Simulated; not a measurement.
# Bands of TiAl₂ along high-symmetry lines

TiAl₂ in the orthorhombic space group Cmmm; a = 3.959 Å, b = 12.094 Å and c = 4.032 Å. The plot shows bands computed with LDA (a plane-wave cutoff of 420 eV and 10 × 10 × 10 k-points). Dots are the computed points. Zero is the Fermi level.

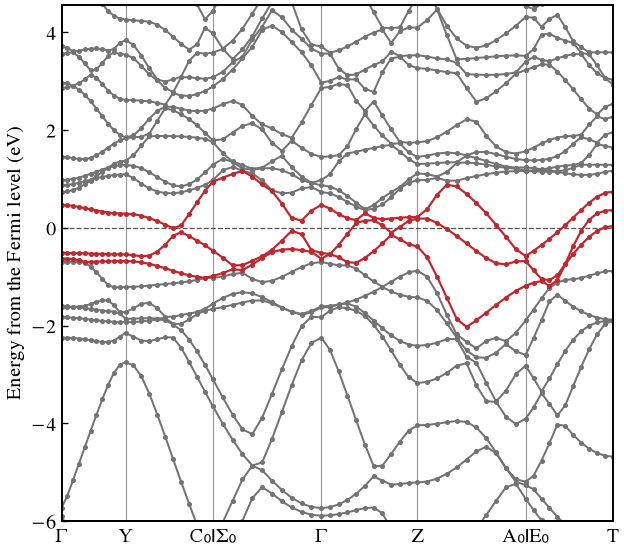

Three bands cross the Fermi level on these lines, so there is no gap. The lowest of them runs from −2.03 eV between Z and A₀ (about 45 % of the way from Z) to 0.04 eV at T. Another, higher up, runs from −1.07 eV between E₀ and T (about 27 % of the way from E₀) to 0.36 eV at T.

The run (SCF, bands and DOS, LDA, TiAl2, 6 atoms, k-mesh 10×10×10, cutoff 420 eV, dense mesh 14×14×14) took 43 s on 2 threads of Arm Neoverse V1, shared host.
